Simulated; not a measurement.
# Run report: TlBi$_{2}$, geometry relaxation (part 1 of 2)

TlBi$_{2}$ (3 atoms in the cell), computed with DFT, PBE, PAW with the program's default frozen-core files, scalar-relativistic, no spin polarisation.

The structure derives from a Materials Project entry. It belongs to a series of runs on one base structure; here: cell and atoms relaxed, PAW files. Figures and captions count atoms from 1; the log counts them from 0 in places.

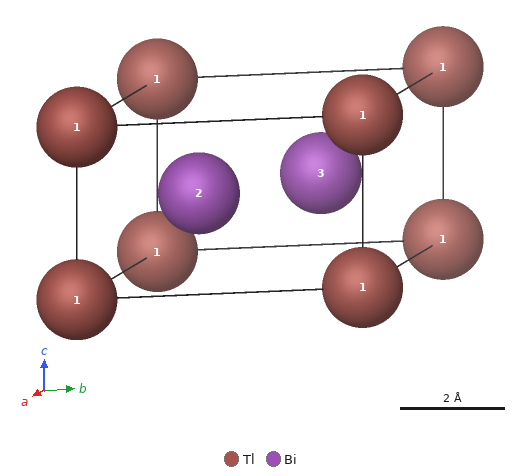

The starting structure (spheres-only view of the cell of the calculation, seen slightly off an axis; atoms are numbered from 1 in the order of the input).

Input
```yaml
crystal:
  lattice:
    - [5.7086645028, 0.0, 0.0]
    - [-2.8543322514, 4.9438484811, 0.0]
    - [0.0, 0.0, 3.39375558]
  atoms:
    - { symbol: Tl, position: [0.0, 0.0, 0.0] }
    - { symbol: Bi, position: [0.6666666667, 0.3333333333, 0.5] }
    - { symbol: Bi, position: [0.3333333333, 0.6666666667, 0.5] }
kpoints:
  mp_grid: { grid: [7, 7, 11] }
scf:
  occupations: { method: fermi_dirac, width: 0.05 }
hamiltonian:
  xc: pbe
  pseudopotentials: { kind: paw }
output:
  forces: true
  stress: true
  write_density: true
  write_potential: true
  elf: true
  volumetric_format: npy
relax:
  f_tol: 0.005
  max_steps: 50
  cell: {}
```

Run as:
```bash
dft run input.yaml --threads 1 --pin off --max-ram 3072MiB --backend cpu --events-out ev --progress --plain --runs-dir out
```

What the program printed
```
Engine: dft, aarch64-unknown-linux-gnu
Pseudopotentials: kind: paw
Pseudopotential: Tl, paw, valence charge 13, recommended cutoff 420 eV (normal), Tl.paw
Pseudopotential: Bi, paw, valence charge 15, recommended cutoff 420 eV (normal), Bi.paw
Functional definition: PBE
  parameter kappa = 0.804
  parameter beta = 0.06672455060314922
  exchange = pbe_x(kappa = kappa, mu = beta*pi^2/3)
  correlation = pbe_c(beta = beta)
Crystal: 3 atoms, lattice volume = 95.781 Å³
Basis set: ecut = 420 eV, 1883 PW (Γ), exchange–correlation on 80×80×48 points (8 copies of the dense FFT grid, shifted against one another)
Bands: 26, of which v1, the nominal top of the filled ones, is band 22 counted from 1 (21 counted from 0)
Symmetry: 24 space group operations
Space group: P6/mmm (ITA 191), of the structure as read, at distance tolerance 4.6e-5 Å
k-points: 48 of 539
Non-local potential: Tl, projectors of the file, l = 0: 2, l = 1: 2, l = 2: 2, l = 3: 1
Non-local potential: Bi, projectors of the file, l = 0: 2, l = 1: 2, l = 2: 2, l = 3: 2
PAW form: soft (Blöchl's): semilocal exchange-correlation on the pseudo side does not see the compensation charge
PAW one-centre angular grid: Tl, 590 points (default); XC on 64 Gauss nodes
PAW one-centre angular grid: Bi, 590 points (default); XC on 64 Gauss nodes
Initial density: superposition of atomic densities (neutral atoms: chi_scale 0, normalization atom), corrected by the library's trained network
Initial wavefunctions: pseudopotential atomic-orbital guess
Functional: x = pbe(κ = 0.804, μ = 0.2195149727645171), c = pbe(β = 0.06672455060314922)
SCF iter   1: F=—  HF=-36237.299522 eV  |F-HF|=—  |Δ(HF+E_count)|=         —  Δρ=1.59e-3  dr2=7.36e-3  ethr=1.77e-3  ⟨swp⟩=6.5  Hψ=5842  notcnv=0
preconditioner: auto → Kerker (q_TF=auto, 2.387 Å⁻¹)  [metal: Δε(μ)=0.031 eV  Ē_g=17.405 eV  σ=0.050 eV  W_gap=0.16  n_scr=26 (ndim 8)  ℏωp=24.9 eV  f_vac=0.000  D(μ)=1.87/eV (n_scr^D=8)]
SCF iter   2: F=—  HF=-36237.297107 eV  |F-HF|=—  |Δ(HF+E_count)|=   2.42e-3  Δρ=9.82e-4  dr2=3.05e-3  ethr=1.71e-5  ⟨swp⟩=2.0  Hψ=2383  notcnv=0
SCF iter   3: F=—  HF=-36237.296465 eV  |F-HF|=—  |Δ(HF+E_count)|=   6.42e-4  Δρ=4.11e-4  dr2=3.73e-4  ethr=7.09e-6  ⟨swp⟩=2.1  Hψ=1458  notcnv=0
SCF iter   4: F=—  HF=-36237.296362 eV  |F-HF|=—  |Δ(HF+E_count)|=   1.03e-4  Δρ=1.92e-4  dr2=3.40e-5  ethr=8.67e-7  ⟨swp⟩=2.0  Hψ=1593  notcnv=0
SCF iter   5: F=—  HF=-36237.296358 eV  |F-HF|=—  |Δ(HF+E_count)|=   4.01e-6  Δρ=4.06e-5  dr2=2.00e-6  ethr=7.91e-8  ⟨swp⟩=2.0  Hψ=2279  notcnv=0
SCF iter   6: F=—  HF=-36237.296358 eV  |F-HF|=—  |Δ(HF+E_count)|=   2.54e-8  Δρ=2.41e-5  dr2=4.45e-7  ethr=4.65e-9  ⟨swp⟩=2.2  Hψ=1639  notcnv=0
SCF iter   7: F=-36237.296358 eV  HF=-36237.296358 eV  |F-HF|=3.95e-9  |Δ(HF+E_count)|=   1.77e-7  Δρ=3.62e-6  dr2=7.45e-9  ethr=2.33e-10  ⟨swp⟩=9.1  Hψ=9338  notcnv=0
SCF 1 converged in 7 iterations: F = -36237.296358 eV  dr2 = 7.45e-9
  Residual-converged pass: ⟨swp⟩=1.0  Hψ=1442  notcnv=0  max |occ|·‖R‖ = 7.0e-9 eV (tolerance 1.0e-8 eV)  dr2=7.45e-9  dr2_onsite=3.71e-9  max |Δocc| = 2.3e-10
  greatest PAW one-centre occupation: 0.988 electrons in one spin orbital (limit 2), on the Bi atom at site 2 (counted from 0), in its partial waves of l = 2
relax step   1: F+E_penalty+E_count = -36237.29635806 eV  Δ(F+E_penalty+E_count) = +0.000e0 eV  max|allowed force component| = 2.220e-16 eV/Å  Δτ_max = 0.0000 Å  P = +0.975 GPa  Ω = 95.781 Å³  (7 SCF iters, dr2 threshold 1.00e-7 eV, accepted)
Crystal: 3 atoms, lattice volume = 98.288 Å³
Basis set: ecut = 420 eV, 1895 PW (Γ), exchange–correlation on 80×80×48 points (8 copies of the dense FFT grid, shifted against one another)
Initial density: handed on by an earlier stage of this run
Initial wavefunctions: those handed on with the density
iter 1 solved again at ethr=2.28e-6 eV; its pass at ethr=3.10e-3 eV (dr2=9.78e-4 eV) is discarded
SCF iter   1: F=—  HF=-36237.304468 eV  |F-HF|=—  |Δ(HF+E_count)|=         —  Δρ=5.04e-4  dr2=1.04e-3  ethr=2.28e-6  ⟨swp⟩=2.9  Hψ=8049  notcnv=0
preconditioner: auto → Kerker (q_TF=auto, 2.377 Å⁻¹)  [metal: Δε(μ)=0.033 eV  Ē_g=17.327 eV  σ=0.050 eV  W_gap=0.16  n_scr=26 (ndim 8)  ℏωp=24.6 eV  f_vac=0.000  D(μ)=1.71/eV (n_scr^D=6)]
SCF iter   2: F=—  HF=-36237.304317 eV  |F-HF|=—  |Δ(HF+E_count)|=   1.51e-4  Δρ=3.42e-4  dr2=5.16e-4  ethr=2.28e-6  ⟨swp⟩=1.0  Hψ=1249  notcnv=0
SCF iter   3: F=—  HF=-36237.304164 eV  |F-HF|=—  |Δ(HF+E_count)|=   1.53e-4  Δρ=8.22e-5  dr2=2.58e-5  ethr=1.20e-6  ⟨swp⟩=2.0  Hψ=1431  notcnv=0
SCF iter   4: F=—  HF=-36237.304151 eV  |F-HF|=—  |Δ(HF+E_count)|=   1.29e-5  Δρ=2.83e-5  dr2=1.02e-6  ethr=6.01e-8  ⟨swp⟩=2.0  Hψ=1443  notcnv=0
SCF iter   5: F=-36237.304151 eV  HF=-36237.304151 eV  |F-HF|=4.64e-8  |Δ(HF+E_count)|=   7.71e-8  Δρ=7.10e-6  dr2=1.09e-7  ethr=6.98e-10  ⟨swp⟩=9.2  Hψ=9273  notcnv=0
SCF 2 converged in 5 iterations: F = -36237.304151 eV  dr2 = 1.09e-7
  Residual-converged pass: ⟨swp⟩=1.0  Hψ=1442  notcnv=0  max |occ|·‖R‖ = 7.0e-9 eV (tolerance 1.0e-8 eV)  dr2=1.09e-7  dr2_onsite=4.61e-9  max |Δocc| = 2.8e-10
relax step   2: F+E_penalty+E_count = -36237.30415077 eV  Δ(F+E_penalty+E_count) = -7.793e-3 eV  max|allowed force component| = 1.480e-16 eV/Å  Δτ_max = 0.0000 Å  P = -0.073 GPa  Ω = 98.288 Å³  energy of the carried Pulay correction = -5.526e-4 eV  (5 SCF iters, dr2 threshold 3.00e-7 eV, accepted)
Crystal: 3 atoms, lattice volume = 98.263 Å³
iter 1 solved again at ethr=4.06e-7 eV; its pass at ethr=3.10e-3 eV (dr2=1.74e-4 eV) is discarded
SCF iter   1: F=—  HF=-36237.304936 eV  |F-HF|=—  |Δ(HF+E_count)|=         —  Δρ=1.19e-4  dr2=4.17e-5  ethr=4.06e-7  ⟨swp⟩=3.0  Hψ=7618  notcnv=0
preconditioner: auto → Kerker (q_TF=auto, 2.377 Å⁻¹)  [metal: Δε(μ)=0.028 eV  Ē_g=17.320 eV  σ=0.050 eV  W_gap=0.14  n_scr=26 (ndim 8)  ℏωp=24.6 eV  f_vac=0.000  D(μ)=1.59/eV (n_scr^D=6)]
SCF iter   2: F=—  HF=-36237.304925 eV  |F-HF|=—  |Δ(HF+E_count)|=   1.08e-5  Δρ=8.40e-5  dr2=2.24e-5  ethr=9.70e-8  ⟨swp⟩=1.0  Hψ=1249  notcnv=0
SCF iter   3: F=—  HF=-36237.304919 eV  |F-HF|=—  |Δ(HF+E_count)|=   5.98e-6  Δρ=2.12e-5  dr2=1.45e-6  ethr=5.20e-8  ⟨swp⟩=2.0  Hψ=1450  notcnv=0
SCF iter   4: F=-36237.304919 eV  HF=-36237.304919 eV  |F-HF|=9.04e-9  |Δ(HF+E_count)|=   2.75e-7  Δρ=6.02e-6  dr2=3.95e-8  ethr=2.72e-10  ⟨swp⟩=7.8  Hψ=9131  notcnv=0
SCF 3 converged in 4 iterations: F = -36237.304919 eV  dr2 = 3.95e-8
relax step   3: F+E_penalty+E_count = -36237.30491869 eV  Δ(F+E_penalty+E_count) = -7.679e-4 eV  max|allowed force component| = 3.084e-16 eV/Å  Δτ_max = 0.0000 Å  P = -0.035 GPa  Ω = 98.263 Å³  energy of the carried Pulay correction = -5.450e-4 eV  (4 SCF iters, dr2 threshold 1.17e-7 eV, accepted)
Crystal: 3 atoms, lattice volume = 98.209 Å³
iter 1 solved again at ethr=7.74e-8 eV; its pass at ethr=3.10e-3 eV (dr2=3.33e-5 eV) is discarded
SCF iter   1: F=—  HF=-36237.305049 eV  |F-HF|=—  |Δ(HF+E_count)|=         —  Δρ=4.76e-5  dr2=6.29e-6  ethr=7.74e-8  ⟨swp⟩=3.0  Hψ=7565  notcnv=0
preconditioner: auto → Kerker (q_TF=auto, 2.377 Å⁻¹)  [metal: Δε(μ)=0.032 eV  Ē_g=17.324 eV  σ=0.050 eV  W_gap=0.16  n_scr=26 (ndim 8)  ℏωp=24.6 eV  f_vac=0.000  D(μ)=1.53/eV (n_scr^D=6)]
SCF iter   2: F=—  HF=-36237.305011 eV  |F-HF|=—  |Δ(HF+E_count)|=   3.74e-5  Δρ=3.40e-5  dr2=3.46e-6  ethr=1.46e-8  ⟨swp⟩=1.0  Hψ=1249  notcnv=0
SCF iter   3: F=—  HF=-36237.305010 eV  |F-HF|=—  |Δ(HF+E_count)|=   9.16e-7  Δρ=6.84e-6  dr2=5.10e-8  ethr=8.05e-9  ⟨swp⟩=2.0  Hψ=1470  notcnv=0
SCF iter   4: F=-36237.305010 eV  HF=-36237.305010 eV  |F-HF|=6.26e-10  |Δ(HF+E_count)|=   1.28e-8  Δρ=1.80e-6  dr2=4.01e-9  ethr=3.81e-11  ⟨swp⟩=8.0  Hψ=8110  notcnv=0
SCF 4 converged in 4 iterations: F = -36237.305010 eV  dr2 = 4.01e-9
relax step   4: F+E_penalty+E_count = -36237.30501039 eV  Δ(F+E_penalty+E_count) = -9.170e-5 eV  max|allowed force component| = 4.441e-16 eV/Å  Δτ_max = 0.0000 Å  P = +0.001 GPa  Ω = 98.209 Å³  energy of the carried Pulay correction = -5.323e-4 eV  (4 SCF iters, dr2 threshold 1.64e-8 eV, accepted)
Initial wavefunctions: pseudopotential atomic-orbital guess (no wavefunctions were taken with the density)
iter 1 solved again at ethr=1.74e-7 eV; its pass at ethr=3.10e-3 eV (dr2=7.48e-5 eV) is discarded
SCF iter   1: F=—  HF=-36237.305339 eV  |F-HF|=—  |Δ(HF+E_count)|=         —  Δρ=1.56e-4  dr2=7.57e-7  ethr=1.74e-7  ⟨swp⟩=3.3  Hψ=9518  notcnv=0
preconditioner: auto → Kerker (q_TF=auto, 2.377 Å⁻¹)  [metal: Δε(μ)=0.032 eV  Ē_g=17.324 eV  σ=0.050 eV  W_gap=0.16  n_scr=26 (ndim 8)  ℏωp=24.6 eV  f_vac=0.000  D(μ)=1.54/eV (n_scr^D=6)]
SCF iter   2: F=—  HF=-36237.305468 eV  |F-HF|=—  |Δ(HF+E_count)|=   1.29e-4  Δρ=7.89e-5  dr2=1.86e-7  ethr=1.76e-9  ⟨swp⟩=2.4  Hψ=1867  notcnv=0
SCF iter   3: F=—  HF=-36237.305521 eV  |F-HF|=—  |Δ(HF+E_count)|=   5.40e-5  Δρ=3.54e-6  dr2=1.43e-9  ethr=4.32e-10  ⟨swp⟩=2.6  Hψ=1925  notcnv=0
SCF iter   4: F=—  HF=-36237.305522 eV  |F-HF|=—  |Δ(HF+E_count)|=   8.41e-8  Δρ=3.91e-7  dr2=1.56e-10  ethr=3.33e-12  ⟨swp⟩=2.3  Hψ=2234  notcnv=0
SCF iter   5: F=—  HF=-36237.305522 eV  |F-HF|=—  |Δ(HF+E_count)|=  1.96e-10  Δρ=1.46e-7  dr2=3.58e-11  ethr=1.00e-12  ⟨swp⟩=6.6  Hψ=6573  notcnv=0
SCF iter   6: F=-36237.305522 eV  HF=-36237.305522 eV  |F-HF|=1.46e-11  |Δ(HF+E_count)|=  8.73e-11  Δρ=3.96e-8  dr2=3.13e-12  ethr=1.00e-12  ⟨swp⟩=5.9  Hψ=5246  notcnv=0
SCF 5 converged in 6 iterations: F = -36237.305522 eV  dr2 = 3.13e-12
relax step   5: F+E_penalty+E_count = -36237.30552156 eV  Δ(F+E_penalty+E_count) = -5.112e-4 eV  max|allowed force component| = 4.441e-16 eV/Å  Δτ_max = 0.0000 Å  P = -0.002 GPa  Ω = 98.209 Å³  stress off target by 1.57e-2 GPa  SCF on the basis re-selected at this cell (its energy is not comparable with the rows above)  (6 SCF iters)
```

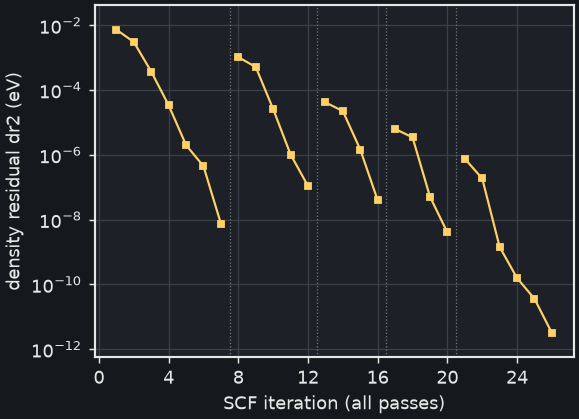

Convergence of the self-consistent field: density residual dr2 against the SCF iteration. The dotted lines part the SCF passes of the relaxation: geometry steps, rejected trials and re-solves on a re-selected basis. The 5 passes take 4 to 7 iterations each, 26 in all.

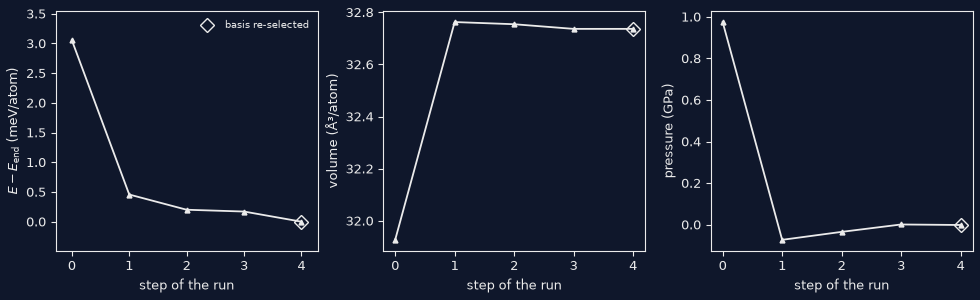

Progress of the relaxation, step by step (the first geometry is step 0 here and step 1 in the log).

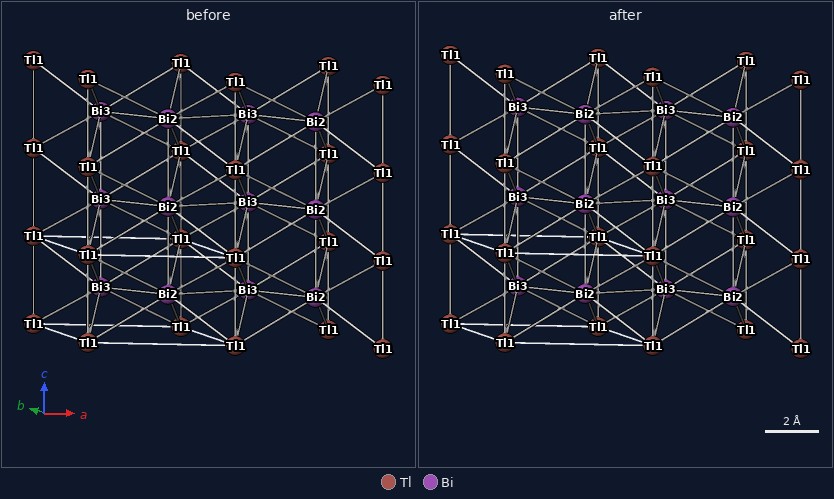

Before (left) and after (right) the relaxation, at one scale (ball-and-stick view of the cell of the calculation, repeated 2 × 1 × 3, seen slightly off an axis). The atoms keep their places relative to the cell (all moves are under 0.005 Å). The drawn cell changes as follows: a = b 5.709 → 5.724 Å (+0.3 %), c 3.394 → 3.461 Å (+2.0 %); the volume changes by +2.5 %. Among the contacts that change: Tl1–Tl1 3.394 → 3.461 Å, Bi2–Bi2 3.394 → 3.461 Å, Tl1–Bi2 3.707 → 3.731 Å, Bi2–Bi3 3.296 → 3.305 Å. The space group stays P6/mmm (No. 191). Over 3 geometry steps the energy falls by 2.9 meV per atom. All forces vanish by symmetry, so only the cell relaxes. The pressure goes from 0.97 to 0.00 GPa. A last SCF at the same geometry on a re-selected plane-wave basis shifts the energy by −0.2 meV per atom. (Atoms are counted from 1 in the order of the input.)

The run behind this (3 atoms in its input) took 31 s of wall time on one thread of Arm Neoverse V1, with a peak memory of 0.42 GiB. The host was shared, so the time is rough. The program was a development build.
